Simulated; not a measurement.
## AlB2H5: single-point calculation

AlB2H5, computed with RKS PBE0-D4/def2-TZVPP.

The geometry comes from this level: PBE0-D4/def2-TZVP.

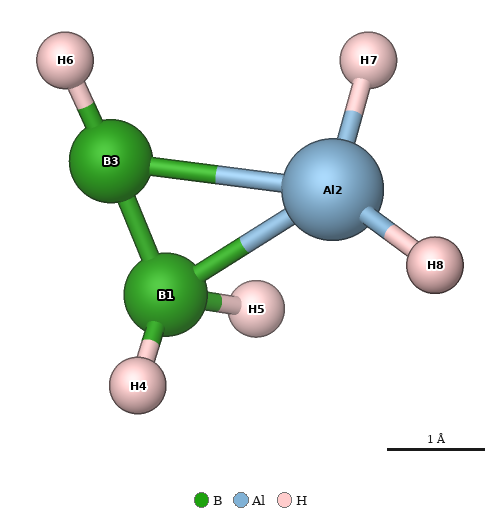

Fig. 1: The input geometry (ball-and-stick view, seen at a tilt; atoms are numbered from 1 in the order of the input). Sticks mark near contacts.

The input:
```yaml
crystal:
  periodic: [false, false, false]
  atoms:
    - {symbol: B, position_ang: [-0.742040, 0.445221, -0.701937]}
    - {symbol: Al, position_ang: [0.517330, -1.024080, 0.244010]}
    - {symbol: B, position_ang: [-0.074545, 1.241539, 0.416099]}
    - {symbol: H, position_ang: [-1.913172, 0.196197, -0.663106]}
    - {symbol: H, position_ang: [-0.071769, -0.158798, -1.540833]}
    - {symbol: H, position_ang: [0.385124, 1.868748, 1.306311]}
    - {symbol: H, position_ang: [2.072760, -0.700766, 0.349722]}
    - {symbol: H, position_ang: [-0.040292, -2.500880, 0.352482]}
basis:
  gaussian: {orbitals: def2-TZVPP}
hamiltonian: {xc: pbe0, dispersion: d4}
output: {orbitals: {seedname: orbitals}}
```

Machine: 2 threads of Arm Neoverse V2, 23 GiB of memory available, shared host.

Launch command:
```bash
dft run in.yaml --threads 2 --pin off --events-out ev --progress --plain --max-ram 4352MiB
```

The program's output:
```
Functional definition: PBE0
  name "PBE0"
  cite "Adamo & Barone, J. Chem. Phys. 110, 6158 (1999) doi:10.1063/1.478522"
  cite "Perdew, Burke & Ernzerhof, Phys. Rev. Lett. 77, 3865 (1996) doi:10.1103/PhysRevLett.77.3865"
  parent pbe
  parameter a = 0.25
  parameter kappa = 0.804
  parameter beta = 0.06672455060314922
  exchange = (1 - a)*pbe_x(kappa = kappa, mu = beta*pi^2/3) + a*exact_x
  correlation = pbe_c(beta = beta)
933 factors; their error is unknown
mean field evaluation 1: about -8019.8834 eV, gradient 3.6e1 eV
mean field evaluation 2: about -8018.9395 eV, gradient 3.7e1 eV
mean field evaluation 4: about -8023.9774 eV, gradient 2.4e0 eV
mean field evaluation 8: about -8024.0007 eV, gradient 3.4e-2 eV
mean field -8024.00066109 eV, -294.8765854320 hartree, gradient 2.7e-5 eV, S^2 0.000000; 0 other end points of the search recorded, 0 dependent functions left out
reference -8024.00069795 eV, -294.8765867865 hartree; 14, 14 occupied and 160, 160 virtual orbitals, 933 factors
Total energy: -8024.10356090 eV, -294.8803669305 hartree
```

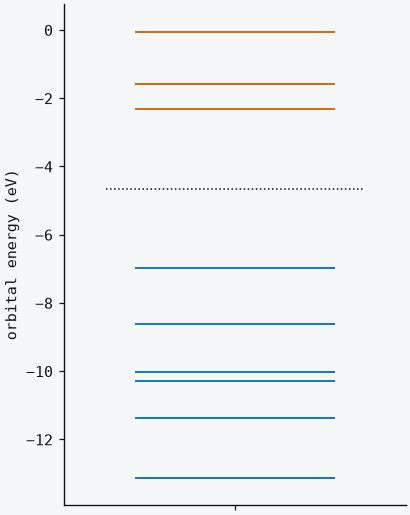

Fig. 2: Orbital energies near the frontier; the dotted line parts filled from empty levels, and levels within 0.02 eV of each other stand side by side. Highest filled −6.98 eV, lowest empty −2.32 eV, 4.66 eV apart.

Results in brief:

```tsv
quantity	value
outcome	converged
total energy	−8024.1036 eV
mean-field energy	−8024.0007 eV
dispersion energy	−0.1029 eV
SCF solution under orbital rotations	stable
HOMO	−6.98 eV
LUMO	−2.32 eV
wall time	1.6 s (CPU time 3 s)
peak memory	0.31 GiB
```
